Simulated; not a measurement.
**Run report: WSi$_{6}$, single-point calculation (part 1 of 3)**

WSi$_{6}$ (slab, 7 atoms in the cell), computed with DFT, PBEsol, plane waves, PAW, spin-polarised.

The structure derives from an entry of the Crystallography Open Database. Some settings of this run were made unusual or wrong on purpose. Figures and captions count atoms from 1; the log counts them from 0 in places.

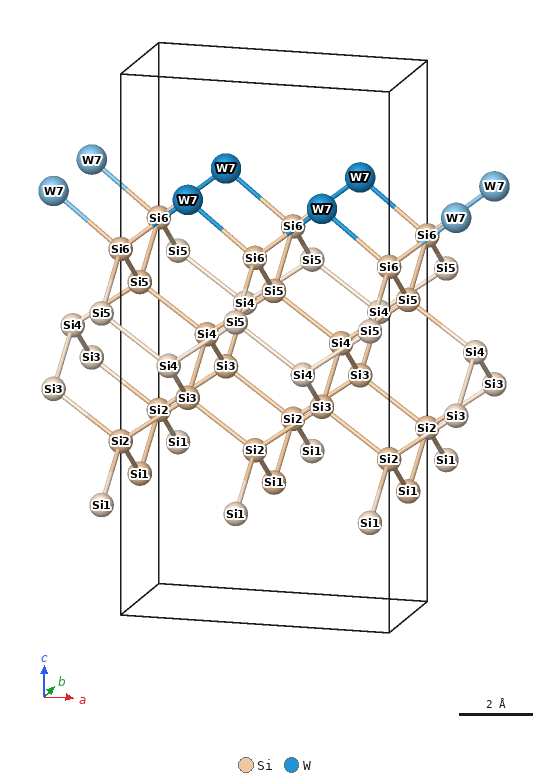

Fig. 1: The input geometry (ball-and-stick view of the 2 × 1 repeat of the cell, with the vacuum cut short, seen slightly off an axis; neighbours outside the cell are drawn fainter; atoms are numbered from 1 in the order of the input).

What the run reported:

- outcome: converged
- electrons treated: 38
- free energy: −13966.5212 eV
- Fermi energy: −0.334 eV
- gap on the k-point mesh: 0.50 eV
- net moment of the cell: 0.00 μB
- integrated absolute moment: 0.00 μB
- largest force (length of the vector): 2.471 eV/Å
- hardware: 1 thread of Arm Neoverse V2, 24 GiB of memory available, shared host
- wall time: 27 s
- peak memory: 0.44 GiB

A setting was made wrong on purpose: one k-point for a small cell (`kpoints.mp_grid.grid`). One point cannot sample the zone of a small cell. The run converged all the same; its numbers are those of the faulty input and shouldn't be used. Warnings of the run: some starting moments were not kept; the state was not tested for a lower one.

Input:
```yaml
crystal:
  lattice:
    - [3.8417168269, 0.0, 0.0]
    - [0.0, 3.8417168269, 0.0]
    - [0.0, 0.0, 25.7912600493]
  atoms:
    - { symbol: Si, position: [0.0, 0.5, 0.3295690084] }
    - { symbol: Si, position: [0.0, 0.0, 0.3822322752] }
    - { symbol: Si, position: [0.5, 0.0, 0.4348955421] }
    - { symbol: Si, position: [0.5, 0.5, 0.4873284643] }
    - { symbol: Si, position: [0.0, 0.5, 0.5398709847] }
    - { symbol: Si, position: [0.0, 0.0, 0.5934307672] }
    - { symbol: W, position: [0.5, 0.0, 0.6521767329], spin: 4.0 }
basis:
  ecutwfc: 420
kpoints:
  mp_grid: { grid: [1, 1, 1] }
hamiltonian:
  xc: pbesol
scf:
  occupations: { method: gaussian, width: 0.05 }
  max_iter: 50
output:
  forces: true
  eigenvalues: true
magnetization:
  spin_polarized: true
efield:
  axis: 3
  dipole_correction: true
  ramp_width: 0.04
```

Launch command:
```bash
dft run input.yaml --threads 1 --pin off --max-ram 2560MiB --backend cpu --events-out ev --progress --plain --runs-dir out
```

What the program printed:
```
Engine: dft, aarch64-unknown-linux-gnu
Pseudopotentials: kind: paw
Pseudopotential: Si, paw, valence charge 4, recommended cutoff 420 eV (normal), Si.paw
Pseudopotential: W, paw, valence charge 14, recommended cutoff 420 eV (normal), W.paw
Functional definition: PBEsol
  exchange = pbesol_x
  correlation = pbesol_c
Crystal: 7 atoms, lattice volume = 380.648 Å³
Basis set: ecut = 420 eV, 7511 PW (Γ), exchange–correlation on 54×54×360 points (8 copies of the dense FFT grid, shifted against one another)
Bands: 28, of which v1, the nominal top of the filled ones, is band 19 counted from 1 (18 counted from 0)
Symmetry: 4 space group operations
k-points: 1
Non-local potential: Si, projectors of the file, l = 0: 2, l = 1: 2, l = 2: 2
Non-local potential: W, projectors of the file, l = 0: 3, l = 1: 2, l = 2: 2, l = 3: 1
PAW form: soft (Blöchl's): semilocal exchange-correlation on the pseudo side does not see the compensation charge
PAW frozen core: Si, regenerated for the run's functional, and the local potential with it (the file was generated under x = pbe(κ = 0.804, μ = 0.2195149727645171), c = pbe(β = 0.06672455060314922))
PAW frozen core: W, regenerated for the run's functional, and the local potential with it (the file was generated under x = pbe(κ = 0.804, μ = 0.2195149727645171), c = pbe(β = 0.06672455060314922))
PAW one-centre angular grid: Si, 110 points (default); XC on 64 Gauss nodes
PAW one-centre angular grid: W, 590 points (default); XC on 64 Gauss nodes
Initial density: superposition of atomic densities (neutral atoms: chi_scale 0, normalization atom)
Starting moments: Σ|m| = 4 μB on 1 of 7 sites
Initial wavefunctions: pseudopotential atomic-orbital guess
Functional: x = pbesol(κ = 0.804, μ = 0.12345679012345678), c = pbesol(β = 0.046)
```
